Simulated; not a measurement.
# Collinear magnetic orders of CrO2, part 2 of 2

A self-consistent run ends on one state, which hangs on the start. Several orders of CrO2 are therefore started and their energies compared.

Plane-wave spin-polarised DFT; first run at PBEsol with U = 2.8 eV on Cr d; each input names its own settings.

So far, largest site moment (μB): step 2 (run 1 (ferro ++)) 2.01; step 3 (start 2: antiferro q=(0,0,1/2) +−+−) 1.85.

## 4. Run 3 (antiferro +−)

Level of this step: PBEsol with U = 2.8 eV on Cr d; plane-wave spin-polarised DFT, collinear, default PAW files, self-consistent single point.

The density is converged from the given moments; the state reached depends on that start.

To compare like with like, the orbital state of the lowest run so far is carried over.

input.yaml reads:

```yaml
crystal:
  lattice:
    - [4.4480510066, 0.0, 0.0]
    - [0.0, 4.5292350067, 0.0]
    - [0.0, 0.0, 2.985964]
  atoms:
    - { symbol: Cr, position: [0.5, 0.5, 0.5], spin: 3.0 }
    - { symbol: Cr, position: [0.0, 0.0, 0.0], spin: -3.0 }
    - { symbol: O, position: [0.792969, 0.189817, 0.5] }
    - { symbol: O, position: [0.207031, 0.810183, 0.5] }
    - { symbol: O, position: [0.707031, 0.689817, 0.0] }
    - { symbol: O, position: [0.292969, 0.310183, 0.0] }
magnetization:
  spin_polarized: true
kpoints:
  mp_grid: { grid: [6, 6, 8] }
hamiltonian:
  xc: pbesol
  hubbard:
    occupation_matrices:
      a0_more:
        matrix:
          - [0.81, 0.0, 0.0, -0.015, -0.2508]
          - [0.0, 0.6168, -0.2323, 0.0, 0.0]
          - [0.0, -0.2323, 0.6548, 0.0, 0.0]
          - [-0.015, 0.0, 0.0, 0.6904, -0.0141]
          - [-0.2508, 0.0, 0.0, -0.0141, 0.601]
      a0_less:
        matrix:
          - [0.1457, 0.0, 0.0, 0.005, 0.092]
          - [0.0, 0.2068, 0.0806, 0.0, 0.0]
          - [0.0, 0.0806, 0.1968, 0.0, 0.0]
          - [0.005, 0.0, 0.0, 0.1341, 0.0064]
          - [0.092, 0.0, 0.0, 0.0064, 0.2268]
      a1_more:
        matrix:
          - [0.81, 0.0, 0.0, -0.015, 0.2508]
          - [0.0, 0.6168, 0.2323, 0.0, 0.0]
          - [0.0, 0.2323, 0.6548, 0.0, 0.0]
          - [-0.015, 0.0, 0.0, 0.6904, 0.0141]
          - [0.2508, 0.0, 0.0, 0.0141, 0.601]
      a1_less:
        matrix:
          - [0.1457, 0.0, 0.0, 0.005, -0.092]
          - [0.0, 0.2068, -0.0806, 0.0, 0.0]
          - [0.0, -0.0806, 0.1968, 0.0, 0.0]
          - [0.005, 0.0, 0.0, 0.1341, -0.0064]
          - [-0.092, 0.0, 0.0, -0.0064, 0.2268]
    sites:
      - { site: 0, l: d, u_eff: 2.8, starting_ns: [{ spin: up, occupation_matrix: a0_more }, { spin: down, occupation_matrix: a0_less }] }
      - { site: 1, l: d, u_eff: 2.8, starting_ns: [{ spin: up, occupation_matrix: a1_less }, { spin: down, occupation_matrix: a1_more }] }
    projectors: ortho-atomic
scf:
  occupations: { method: fermi_dirac, width: 0.02 }
  lower_state_search: "off"
checkpoint:
  write: ground.run
  compress: false
  write_wavefunctions: false
  write_every: 100000
```

The run is started by

```console
$ dft run input.yaml --threads 4 --pin off --max-ram 8192MiB --backend cpu --events-out ev --progress --plain --runs-dir out
```

Numbers of over 12 decimals in the logs are rounded to 6 here.

Log:

```text
[...]
Crystal: 6 atoms, lattice volume = 60.156 Å³
Basis set: ecut = 420 eV, 1173 PW (Γ)
Bands: 35, of which v1, the nominal top of the filled ones, is band 26 counted from 1 (25 counted from 0)
Symmetry: 4 space group operations
[...]
k-points: 100 of 288
[...]
Starting moments: Σ|m| = 6 μB on 2 of 6 sites
[...]
Free energy (F): -8937.891570 eV
[...]
Internal energy: -8937.888002 eV  (E = F + TS)
E sigma→0 (E₀):  -8937.889786 eV
Entropy (-TS):   -0.003568 eV (-0.595 meV/atom)
Fermi energy:    9.290312 eV
[...]
--- Specified on-site occupations, and those of the state reported ---
  electrons in the specified blocks: 8.5664 specified, 8.5251 found
[...]
Occupation matrices written to <dir>
[key lines of the parts left out:]
SCF converged after 18 iterations
Magnetization: -0.0000 μB (26.0000 up, 26.0000 down)
```

It took 11 s on 4 threads of Arm Neoverse V1, shared host; peak memory 0.63 GiB.

Site moment by atom:

```csv
atom,site moment (μB)
Cr1,1.79
Cr2,-1.79
O3,0.02
O4,0.02
O5,-0.02
O6,-0.02
```

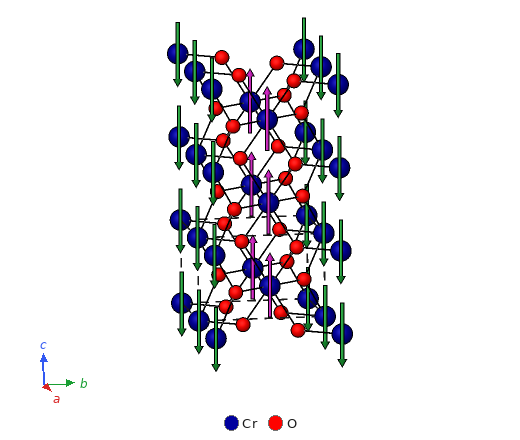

Site moment as arrows, the longest 1.79 μB. Up and down stand for the sign. Arrows give size and sign along the axis of quantisation, drawn up and down the page. The two directions have two colours. 2×1×3 cells are drawn. Some periodic images of atoms are drawn too.

The run ends antiferromagnetic, with moments up to 1.79 μB, 93.6 meV an atom above the first run in free energy.

## 5. Start 4: antiferro q=(1/2,1/2,1/2) +−+−

A self-consistent run from these starting moments shows which magnetic state they lead to.

To compare like with like, the orbital state of the lowest run so far is carried over.

The cell is doubled to 12 atoms to hold this order.

Edit input.yaml of step 4 so:

```diff
@@ -2,12 +2,18 @@
   lattice:
-    - [4.4480510066, 0.0, 0.0]
-    - [0.0, 4.5292350067, 0.0]
-    - [0.0, 0.0, 2.985964]
+    - [8.8961020132, 0.0, 0.0]
+    - [4.4480510066, 4.5292350067, 0.0]
+    - [4.4480510066, 0.0, 2.985964]
   atoms:
-    - { symbol: Cr, position: [0.5, 0.5, 0.5], spin: 3.0 }
-    - { symbol: Cr, position: [0.0, 0.0, 0.0], spin: -3.0 }
-    - { symbol: O, position: [0.792969, 0.189817, 0.5] }
-    - { symbol: O, position: [0.207031, 0.810183, 0.5] }
-    - { symbol: O, position: [0.707031, 0.689817, 0.0] }
-    - { symbol: O, position: [0.292969, 0.310183, 0.0] }
+    - { symbol: Cr, position: [0.75, 0.5, 0.5], spin: 3.0 }
+    - { symbol: Cr, position: [0.25, 0.5, 0.5], spin: -3.0 }
+    - { symbol: Cr, position: [0.0, 0.0, 0.0], spin: 3.0 }
+    - { symbol: Cr, position: [0.5, 0.0, 0.0], spin: -3.0 }
+    - { symbol: O, position: [0.051576, 0.189817, 0.5] }
+    - { symbol: O, position: [0.551576, 0.189817, 0.5] }
+    - { symbol: O, position: [0.448424, 0.810183, 0.5] }
+    - { symbol: O, position: [0.948424, 0.810183, 0.5] }
+    - { symbol: O, position: [0.008607, 0.689817, 0.0] }
+    - { symbol: O, position: [0.508607, 0.689817, 0.0] }
+    - { symbol: O, position: [0.991393, 0.310183, 0.0] }
+    - { symbol: O, position: [0.491393, 0.310183, 0.0] }
 magnetization:
@@ -15,3 +21,3 @@
 kpoints:
-  mp_grid: { grid: [6, 6, 8] }
+  mp_grid: { grid: [5, 5, 10] }
 hamiltonian:
@@ -50,3 +56,5 @@
       - { site: 0, l: d, u_eff: 2.8, starting_ns: [{ spin: up, occupation_matrix: a0_more }, { spin: down, occupation_matrix: a0_less }] }
-      - { site: 1, l: d, u_eff: 2.8, starting_ns: [{ spin: up, occupation_matrix: a1_less }, { spin: down, occupation_matrix: a1_more }] }
+      - { site: 1, l: d, u_eff: 2.8, starting_ns: [{ spin: up, occupation_matrix: a0_less }, { spin: down, occupation_matrix: a0_more }] }
+      - { site: 2, l: d, u_eff: 2.8, starting_ns: [{ spin: up, occupation_matrix: a1_more }, { spin: down, occupation_matrix: a1_less }] }
+      - { site: 3, l: d, u_eff: 2.8, starting_ns: [{ spin: up, occupation_matrix: a1_less }, { spin: down, occupation_matrix: a1_more }] }
     projectors: ortho-atomic
```

Log:

```text
[...]
Crystal: 12 atoms, lattice volume = 120.312 Å³
Basis set: ecut = 420 eV, 2349 PW (Γ)
Bands: 70, of which v1, the nominal top of the filled ones, is band 52 counted from 1 (51 counted from 0)
Symmetry: 4 space group operations
[...]
k-points: 54 of 250 (time reversal used)
[...]
Starting moments: Σ|m| = 12 μB on 4 of 12 sites
[...]
Free energy (F): -17876.082815 eV
[...]
Internal energy: -17876.081654 eV  (E = F + TS)
E sigma→0 (E₀):  -17876.082235 eV
Entropy (-TS):   -0.001160 eV (-0.097 meV/atom)
Fermi energy:    9.093455 eV
[...]
--- Specified on-site occupations, and those of the state reported ---
  electrons in the specified blocks: 17.1328 specified, 17.0478 found
[...]
Occupation matrices written to <dir>
[key lines of the parts left out:]
SCF converged after 15 iterations
Magnetization: 0.0000 μB (52.0000 up, 52.0000 down)
```

Wall time 20 s (4 threads); peak memory 0.97 GiB.

The run ends antiferromagnetic, with moments up to 1.85 μB, 68.7 meV an atom above the first run in free energy.

## 6. Order 5, typed as antiferro q=(1/2,1/2,0) +−+−

The shells start from the occupation matrices of the lowest run so far, in the hope that the orders share one orbital state.

The cell is doubled to 12 atoms to hold this order.

This run holds the same structure in another cell (c 5.357 → 2.986 Å, α 54.4 → 90.0°, β 33.9 → 90.0°).

Edit input.yaml of step 5 so:

```diff
@@ -4,12 +4,12 @@
     - [4.4480510066, 4.5292350067, 0.0]
-    - [4.4480510066, 0.0, 2.985964]
+    - [0.0, 0.0, 2.985964]
   atoms:
-    - { symbol: Cr, position: [0.75, 0.5, 0.5], spin: 3.0 }
-    - { symbol: Cr, position: [0.25, 0.5, 0.5], spin: -3.0 }
+    - { symbol: Cr, position: [0.0, 0.5, 0.5], spin: 3.0 }
+    - { symbol: Cr, position: [0.5, 0.5, 0.5], spin: -3.0 }
     - { symbol: Cr, position: [0.0, 0.0, 0.0], spin: 3.0 }
     - { symbol: Cr, position: [0.5, 0.0, 0.0], spin: -3.0 }
-    - { symbol: O, position: [0.051576, 0.189817, 0.5] }
-    - { symbol: O, position: [0.551576, 0.189817, 0.5] }
-    - { symbol: O, position: [0.448424, 0.810183, 0.5] }
-    - { symbol: O, position: [0.948424, 0.810183, 0.5] }
+    - { symbol: O, position: [0.301576, 0.189817, 0.5] }
+    - { symbol: O, position: [0.801576, 0.189817, 0.5] }
+    - { symbol: O, position: [0.698424, 0.810183, 0.5] }
+    - { symbol: O, position: [0.198424, 0.810183, 0.5] }
     - { symbol: O, position: [0.008607, 0.689817, 0.0] }
@@ -21,3 +21,3 @@
 kpoints:
-  mp_grid: { grid: [5, 5, 10] }
+  mp_grid: { grid: [3, 6, 8] }
 hamiltonian:
```

Log:

```text
[...]
Crystal: 12 atoms, lattice volume = 120.312 Å³
Basis set: ecut = 420 eV, 2325 PW (Γ)
Bands: 70, of which v1, the nominal top of the filled ones, is band 52 counted from 1 (51 counted from 0)
Symmetry: 4 space group operations
[...]
k-points: 50 of 144
[...]
Starting moments: Σ|m| = 12 μB on 4 of 12 sites
[...]
Free energy (F): -17876.125039 eV
[...]
Internal energy: -17876.117719 eV  (E = F + TS)
E sigma→0 (E₀):  -17876.121379 eV
Entropy (-TS):   -0.007320 eV (-0.610 meV/atom)
Fermi energy:    9.247536 eV
[...]
--- Specified on-site occupations, and those of the state reported ---
  electrons in the specified blocks: 17.1328 specified, 17.1102 found
[...]
Occupation matrices written to <dir>
[key lines of the parts left out:]
SCF converged after 19 iterations
Magnetization: 0.0000 μB (52.0000 up, 52.0000 down)
```

The job ended after 17 s (4 threads; peak memory 0.99 GiB; 65 s of CPU time).

The run ends antiferromagnetic, with moments up to 1.92 μB, 65.1 meV an atom above the first run in free energy.

## 7. Run 6 (antiferro q=(0,1/2,0) +−+−)

To compare like with like, the orbital state of the lowest run so far is carried over.

This order needs a doubled cell of 12 atoms.

This run holds the same structure in another cell (a 8.896 → 4.448 Å, b 6.348 → 9.058 Å, γ 45.5 → 90.0°).

input.yaml, the sections that differ from step 6:

```yaml
crystal:
  lattice:
    - [4.4480510066, 0.0, 0.0]
    - [0.0, 9.0584700134, 0.0]
    - [0.0, 0.0, 2.985964]
  atoms:
    - { symbol: Cr, position: [0.5, 0.25, 0.5], spin: 3.0 }
    - { symbol: Cr, position: [0.5, 0.75, 0.5], spin: -3.0 }
    - { symbol: Cr, position: [0.0, 0.0, 0.0], spin: 3.0 }
    - { symbol: Cr, position: [0.0, 0.5, 0.0], spin: -3.0 }
    - { symbol: O, position: [0.792969, 0.0949085, 0.5] }
    - { symbol: O, position: [0.792969, 0.5949085, 0.5] }
    - { symbol: O, position: [0.207031, 0.4050915, 0.5] }
    - { symbol: O, position: [0.207031, 0.9050915, 0.5] }
    - { symbol: O, position: [0.707031, 0.3449085, 0.0] }
    - { symbol: O, position: [0.707031, 0.8449085, 0.0] }
    - { symbol: O, position: [0.292969, 0.1550915, 0.0] }
    - { symbol: O, position: [0.292969, 0.6550915, 0.0] }
kpoints:
  mp_grid: { grid: [6, 3, 8] }
# magnetization, hamiltonian, scf, checkpoint: as in step 6
```

Log:

```text
[...]
Crystal: 12 atoms, lattice volume = 120.312 Å³
Basis set: ecut = 420 eV, 2321 PW (Γ)
Bands: 70, of which v1, the nominal top of the filled ones, is band 52 counted from 1 (51 counted from 0)
Symmetry: 4 space group operations
[...]
k-points: 40 of 144 (time reversal used)
[...]
Starting moments: Σ|m| = 12 μB on 4 of 12 sites
[...]
Free energy (F): -17876.399227 eV
[...]
Internal energy: -17876.396089 eV  (E = F + TS)
E sigma→0 (E₀):  -17876.397658 eV
Entropy (-TS):   -0.003138 eV (-0.262 meV/atom)
Fermi energy:    9.113767 eV
[...]
--- Specified on-site occupations, and those of the state reported ---
  electrons in the specified blocks: 17.1328 specified, 17.1345 found
[...]
Occupation matrices written to <dir>
[key lines of the parts left out:]
SCF converged after 16 iterations
Magnetization: 0.0000 μB (52.0000 up, 52.0000 down)
```

Elapsed: 15 s, on 4 threads; peak memory 0.8 GiB.

The run ends antiferromagnetic, with moments up to 1.93 μB, 42.3 meV an atom above the first run in free energy.

## 8. Ranking

Lowest of the starts tried; no proof of the ground state. Ranking, by row:

```csv
typed order,final state,order kept,energy over the lowest (meV an atom),energy (meV a magnetic atom),largest moment (μB),net moment (μB a cell),atoms
ferro ++,ferromagnetic,yes,0,0,2.01,4,6
"antiferro q=(0,1/2,0) +-+-",antiferromagnetic,yes,42.29,126.9,1.929,0,12
"antiferro q=(1/2,1/2,0) +-+-",antiferromagnetic,yes,65.14,195.4,1.915,0,12
"antiferro q=(1/2,1/2,1/2) +-+-",antiferromagnetic,yes,68.65,206,1.851,0,12
"antiferro q=(0,0,1/2) +-+-",antiferromagnetic,yes,70.93,212.8,1.855,0,12
antiferro +-,antiferromagnetic,yes,93.63,280.9,1.793,0,6
```

## 9. Do the couplings give these energies?

Couplings from a run on the lowest state (constrained moments), the nearest shells, then any above a tenth of the largest J:

```csv
pair,distance (Å),mean J (meV),range within the shell (meV)
Cr–Cr,2.99,17.6,0
Cr–Cr,3.51,14.2,0
Cr–Cr,4.45,1.60,0
Cr–Cr,4.53,1.22,0
Cr–Cr,5.36,0.911,0
Cr–Cr,5.42,0.822,0
Cr–Cr,5.49,-0.207,0
Cr–Cr,5.97,-0.523,0
```

With E = −Σ J e·e over ordered pairs, summed pair by pair out to 10.92 Å, the orders cost (meV a magnetic atom):

```csv
typed order,self-consistent,from the couplings
ferro ++,0.0,0.0
"antiferro q=(0,1/2,0) +-+-",126.9,117.3
"antiferro q=(1/2,1/2,0) +-+-",195.4,136.9
"antiferro q=(1/2,1/2,1/2) +-+-",206.0,192.8
"antiferro q=(0,0,1/2) +-+-",212.8,195.3
antiferro +-,280.9,224.0
```

## 10. Outcome

* lowest state found: ferromagnetic (typed ferro ++)
* largest site moment in that state: 2.01 μB
* net moment a cell in that state: 4 μB
* next state: antiferromagnetic, 127 meV a magnetic atom higher

In words: Of the runs that finished, the ferromagnetic state from the start «ferro ++» lies lowest, with moments up to 2.01 μB, 127 meV a magnetic atom below the next, an antiferromagnetic state. The couplings rank the orders as the self-consistent runs do; the largest miss is 58.5 meV, on an order at 195 meV.

What this leaves open: The k meshes of the cells are not all equivalent, which blurs small differences. Only free energies at a smearing of 0.02 eV are compared; with states at the Fermi level the differences shift at zero width. Only 6 distinct collinear end states were compared; further patterns, canted and longer-period orders are not in the ranking. The cell is a computed entry of a database, at its computed volume; whether it is the phase that this substance takes at low temperature was not checked, so the results belong to this structure alone.

[Logs and program files are shortened in this print: banners, set-up blocks, solver, clock and traceback lines can be left out without a mark of their own.]

[Logs are printed without paths, hosts, clocks, repeated set-up lines and the standing remarks that a program may print on its own settings, such as how far it seeks lower states.]

[Hosts, paths, dates, database ids (printed as entryN), source tags and the programs' standing remarks are cut or masked in the printed files.]

[Where a cell is said to come from a database of computed structures, the database is the Materials Project.]
